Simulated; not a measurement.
## Collinear magnetic orders of EuNi2As2

Aim: find out whether EuNi2As2 carries moments, and which collinear order costs least.

Main program and level: unnamed code; PBEsol with U = 6 eV on Eu f; plane-wave spin-polarised DFT, collinear, default PAW files, self-consistent single point.

The experiments to compare with:

For EuNi2As2, tetragonal ThCr2Si2 type (Bi-flux-grown single crystal, 2 K), “Spiral magnetic ordering of the Eu moments in EuNi2As2” (2018, arxiv:1811.07343) gives, by single-crystal neutron diffraction: moment (ordered Eu moment, in the ab plane) 6.75 ± 0.06 μB [refined with spiral model; absorption correction was difficult for the irregularly shaped …].

Most raw output is cut from this account.

**1. Starting point**

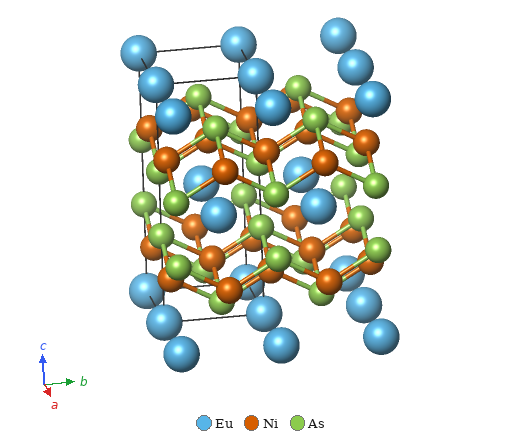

Start, viewed slightly off an axis; europium blue, nickel orange, arsenic green. 2×2×1 cells are drawn. This picture shows the conventional cell, with its axes. Some periodic images of atoms are drawn too.

**2. Run 1 (ferro +++)**

The first start has every moment pointing the same way.

The input, input.yaml:

```yaml
crystal:
  lattice:
    - [-2.0437191904, 2.0437191904, 5.0633895075]
    - [2.0437191904, -2.0437191904, 5.0633895075]
    - [2.0437191904, 2.0437191904, -5.0633895075]
  atoms:
    - { symbol: Eu, position: [0.0, 0.0, 0.0], spin: 7.0 }
    - { symbol: Ni, position: [0.75, 0.25, 0.5], spin: 1.0 }
    - { symbol: Ni, position: [0.25, 0.75, 0.5], spin: 1.0 }
    - { symbol: As, position: [0.63540339, 0.63540339, 0.0] }
    - { symbol: As, position: [0.36459661, 0.36459661, 0.0] }
magnetization:
  spin_polarized: true
kpoints:
  mp_grid: { grid: [16, 16, 16] }
hamiltonian:
  xc: pbesol
  hubbard:
    sites: [{ species: Eu, l: f, u_eff: 6.0 }]
    projectors: ortho-atomic
scf:
  occupations: { method: fermi_dirac, width: 0.05 }
  lower_state_search: "off"
checkpoint:
  write: ground.run
  compress: false
  write_wavefunctions: false
  write_every: 100000
```

Command:

```bash
dft run input.yaml --threads 4 --pin off --max-ram 8192MiB --backend cpu --events-out ev --progress --plain --runs-dir out
```

Wall time 80 s (4 threads of Arm Neoverse V2, shared host); peak memory 2.5 GiB; 5.1 min of CPU time.

Site moment by atom:

```tsv
atom	site moment (μB)
Eu1	6.89
Ni2	-0.01
Ni3	-0.01
As4	-0.01
As5	-0.01
```

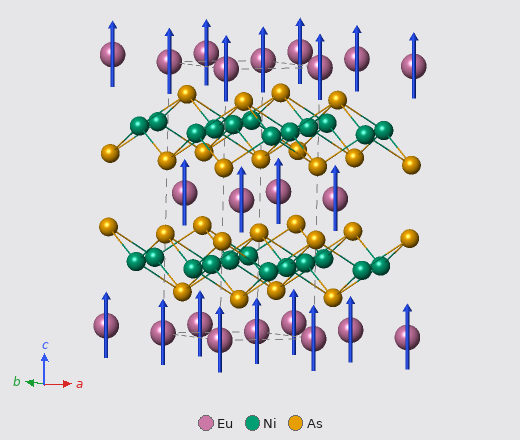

Site moment as arrows, the longest 6.89 μB. Up and down stand for the sign. Arrows give size and sign along the axis of quantisation, drawn up and down the page. 2×2×1 conventional cells are drawn. Some periodic images of atoms are drawn too.

The run ends ferromagnetic, with moments up to 6.89 μB; some typed moments fell under 0.15 μB.

**3. Run 2 (ferri ++−)**

Opposed moments come next; the k mesh has the same density, so that energies compare.

input.yaml: that of step 2 with these lines changed.

```diff
@@ -8,3 +8,3 @@
     - { symbol: Ni, position: [0.75, 0.25, 0.5], spin: 1.0 }
-    - { symbol: Ni, position: [0.25, 0.75, 0.5], spin: 1.0 }
+    - { symbol: Ni, position: [0.25, 0.75, 0.5], spin: -1.0 }
     - { symbol: As, position: [0.63540339, 0.63540339, 0.0] }
```

It took 2.9 min on 4 threads; peak memory 2.6 GiB; 11 min of CPU time.

Site moment by atom:

```tsv
atom	site moment (μB)
Eu1	6.89
Ni2	-0.01
Ni3	-0.01
As4	-0.01
As5	-0.01
```

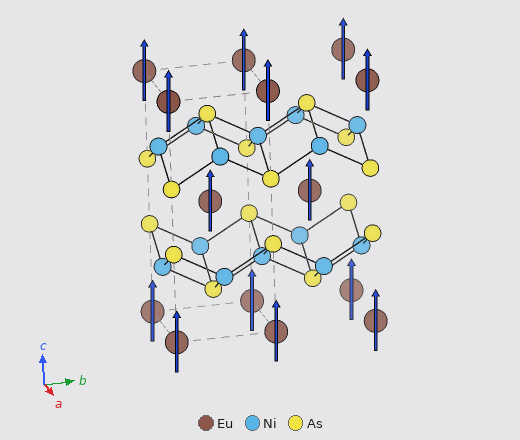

Site moment as arrows, the longest 6.89 μB. Up and down stand for the sign. Arrows give size and sign along the axis of quantisation, drawn up and down the page. 1×2×1 conventional cells are drawn. Some periodic images of atoms are drawn too.

The run ends ferromagnetic, with moments up to 6.89 μB; some typed moments fell under 0.15 μB.

**4. Run 3 (antiferro q=(1/2,1/2,1/2) +−+−−+)**

Wavevectors q are in fractions of the reciprocal vectors of the first cell as typed.

This order needs a doubled cell of 10 atoms.

input.yaml, the sections that differ from step 3:

```yaml
crystal:
  lattice:
    - [-4.0874383808, 4.0874383808, 10.126779015]
    - [0.0, 0.0, 10.126779015]
    - [0.0, 4.0874383808, 0.0]
  atoms:
    - { symbol: Eu, position: [0.0, 0.0, 0.0], spin: 7.0 }
    - { symbol: Eu, position: [0.5, 0.0, 0.0], spin: -7.0 }
    - { symbol: Ni, position: [0.0, 0.25, 0.5], spin: 1.0 }
    - { symbol: Ni, position: [0.5, 0.25, 0.5], spin: -1.0 }
    - { symbol: Ni, position: [0.5, 0.75, 0.5], spin: -1.0 }
    - { symbol: Ni, position: [0.0, 0.75, 0.5], spin: 1.0 }
    - { symbol: As, position: [0.0, 0.63540339, 0.0] }
    - { symbol: As, position: [0.5, 0.63540339, 0.0] }
    - { symbol: As, position: [0.0, 0.36459661, 0.0] }
    - { symbol: As, position: [0.5, 0.36459661, 0.0] }
kpoints:
  mp_grid: { grid: [8, 16, 16] }
# magnetization, hamiltonian, scf, checkpoint: as in step 3
```

Run time: 3.7 min. Hardware: 4 threads; peak memory 7.3 GiB; 15 min of CPU time.

Site moment by atom:

```tsv
atom	site moment (μB)
Eu1	6.89
Eu2	-6.89
Ni3	0.00
Ni4	0.00
Ni5	0.00
Ni6	0.00
As7	0.01
As8	-0.01
As9	0.01
As10	-0.01
```

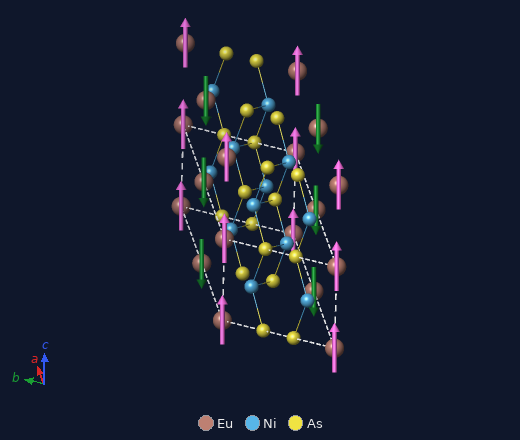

Site moment as arrows, the longest 6.89 μB. Up and down stand for the sign. Arrows give size and sign along the axis of quantisation, drawn up and down the page. The two directions have two colours. 1×1×2 cells are drawn. Some periodic images of atoms are drawn too.

The run ends antiferromagnetic, with moments up to 6.89 μB; some typed moments fell under 0.15 μB, 0.524 meV an atom below the first run in free energy.

**5. Start 4: antiferro q=(0,0,1/2) +−+−−+**

This order needs a doubled cell of 10 atoms.

This run holds the same structure in another cell (a 11.660 → 5.830 Å, b 10.127 → 5.830 Å, c 4.087 → 11.660 Å, α 90.0 → 139.0°, β 69.5 → 139.0°, γ 29.7 → 59.4°).

input.yaml, the sections that differ from step 4:

```yaml
crystal:
  lattice:
    - [-2.0437191904, 2.0437191904, 5.0633895075]
    - [2.0437191904, -2.0437191904, 5.0633895075]
    - [4.0874383808, 4.0874383808, -10.126779015]
  atoms:
    - { symbol: Eu, position: [0.0, 0.0, 0.0], spin: 7.0 }
    - { symbol: Eu, position: [0.0, 0.0, 0.5], spin: -7.0 }
    - { symbol: Ni, position: [0.75, 0.25, 0.25], spin: 1.0 }
    - { symbol: Ni, position: [0.75, 0.25, 0.75], spin: -1.0 }
    - { symbol: Ni, position: [0.25, 0.75, 0.25], spin: -1.0 }
    - { symbol: Ni, position: [0.25, 0.75, 0.75], spin: 1.0 }
    - { symbol: As, position: [0.63540339, 0.63540339, 0.0] }
    - { symbol: As, position: [0.63540339, 0.63540339, 0.5] }
    - { symbol: As, position: [0.36459661, 0.36459661, 0.0] }
    - { symbol: As, position: [0.36459661, 0.36459661, 0.5] }
kpoints:
  mp_grid: { grid: [16, 16, 8] }
# magnetization, hamiltonian, scf, checkpoint: as in step 4
```

Run time: 13 s. Hardware: 4 threads; peak memory 3.6 GiB.

The input was rejected at the start.

The program's message: “Error: memory limit exceeded: the `cold-start seed` phase needs 10.17 GiB against the run's memory maximum of 8.00 GiB; largest carriers: wavefunctions 6.41 GiB, hubbard atomic tables 3.18 GiB, unmode …”

The program's reason: memory limit exceeded: the `cold-start seed` phase needs 10.17 GiB against the run's memory maximum of 8.00 GiB.

**6. Order 5, typed as antiferro q=(0,1/2,0) +−−++−**

The cell is doubled to 10 atoms to hold this order.

This run holds the same structure in another cell (a 11.660 → 5.830 Å, b 10.127 → 11.660 Å, c 4.087 → 5.830 Å, α 90.0 → 139.0°, β 69.5 → 139.0°, γ 29.7 → 59.4°).

input.yaml, the sections that differ from step 5:

```yaml
crystal:
  lattice:
    - [-2.0437191904, 2.0437191904, 5.0633895075]
    - [4.0874383808, -4.0874383808, 10.126779015]
    - [2.0437191904, 2.0437191904, -5.0633895075]
  atoms:
    - { symbol: Eu, position: [0.0, 0.0, 0.0], spin: 7.0 }
    - { symbol: Eu, position: [0.0, 0.5, 0.0], spin: -7.0 }
    - { symbol: Ni, position: [0.75, 0.125, 0.5], spin: -1.0 }
    - { symbol: Ni, position: [0.75, 0.625, 0.5], spin: 1.0 }
    - { symbol: Ni, position: [0.25, 0.375, 0.5], spin: 1.0 }
    - { symbol: Ni, position: [0.25, 0.875, 0.5], spin: -1.0 }
    - { symbol: As, position: [0.63540339, 0.317701695, 0.0] }
    - { symbol: As, position: [0.63540339, 0.817701695, 0.0] }
    - { symbol: As, position: [0.36459661, 0.182298305, 0.0] }
    - { symbol: As, position: [0.36459661, 0.682298305, 0.0] }
kpoints:
  mp_grid: { grid: [16, 8, 16] }
# magnetization, hamiltonian, scf, checkpoint: as in step 5
```

Run time: 12 s. Hardware: 4 threads; peak memory 3.4 GiB.

The input was rejected at the start.

The program's message: “Error: memory limit exceeded: the `cold-start seed` phase needs 9.64 GiB against the run's memory maximum of 8.00 GiB; largest carriers: wavefunctions 6.06 GiB, hubbard atomic tables 3.00 GiB, unmodel …”

The program's reason: memory limit exceeded: the `cold-start seed` phase needs 9.64 GiB against the run's memory maximum of 8.00 GiB.

**7. Ranking**

Lowest of the starts tried; no proof of the ground state; magnetic atoms are those with over 0.25 μB in the lowest state with moments; «order kept» is no where a typed moment turned over or fell under 0.15 μB. Ranking, by row:

```tsv
typed order	final state	order kept	energy over the lowest (meV an atom)	energy (meV a magnetic atom)	largest moment (μB)	net moment (μB a cell)	atoms
antiferro q=(1/2,1/2,1/2) +-+--+	antiferromagnetic	no	0	0	6.888	0	10
ferri ++-	ferromagnetic	no	0.524	2.62	6.887	7.028	5
ferro +++	ferromagnetic	no	0.524	2.62	6.887	7.027	5
```

**8. What came out**

```yaml
lowest_state_found: antiferromagnetic (typed antiferro q=(1/2,1/2,1/2) +−+−−+)
largest_site_moment_in_that_state: 6.89 μB
net_moment_a_cell_in_that_state: 0 μB
next_state: ferromagnetic, 2.62 meV a magnetic atom higher
```

Of the runs that finished, the antiferromagnetic state from the start «antiferro q=(1/2,1/2,1/2) +−+−−+» lies lowest, with moments up to 6.89 μB, 2.6 meV a magnetic atom below the next, a ferromagnetic state. Not in the ranking, since the run did not finish: «antiferro q=(0,0,1/2) +−+−−+» and «antiferro q=(0,1/2,0) +−−++−».

**Limits.** Only free energies at a smearing of 0.05 eV are compared; with states at the Fermi level the differences shift at zero width. Only 2 distinct collinear end states were compared; further patterns, canted and longer-period orders are not in the ranking. Computed site moments are spin alone, inside a sphere; measured ones hold the orbital part as well. The cell is a computed entry of a database, at its computed volume; whether it is the phase that this substance takes at low temperature was not checked, so the results belong to this structure alone. The program's own search for lower states was off in the run that this rests on. The 4f shell is half filled, so it carries no orbital moment to first order.

Calculation against experiment:

| quantity | measured | PBEsol with U = 6 eV on Eu f |
| --- | --- | --- |
| moment (Eu) (μB) | 6.75 | 6.89 (+2.0 %) |

Measured values from arxiv:1811.07343 (2018).

Verdict: The moment is off by +2.0 %. No cell relaxation is part of this session.

[Logs and program files are shortened in this print: banners, set-up blocks, solver, clock and traceback lines can be left out without a mark of their own.]

[Logs are printed without paths, hosts, clocks, repeated set-up lines and the standing remarks that a program may print on its own settings, such as how far it seeks lower states.]

[Hosts, paths, dates, database ids (printed as entryN), source tags and the programs' standing remarks are cut or masked in the printed files.]

[Where a cell is said to come from a database of computed structures, the database is the Materials Project.]
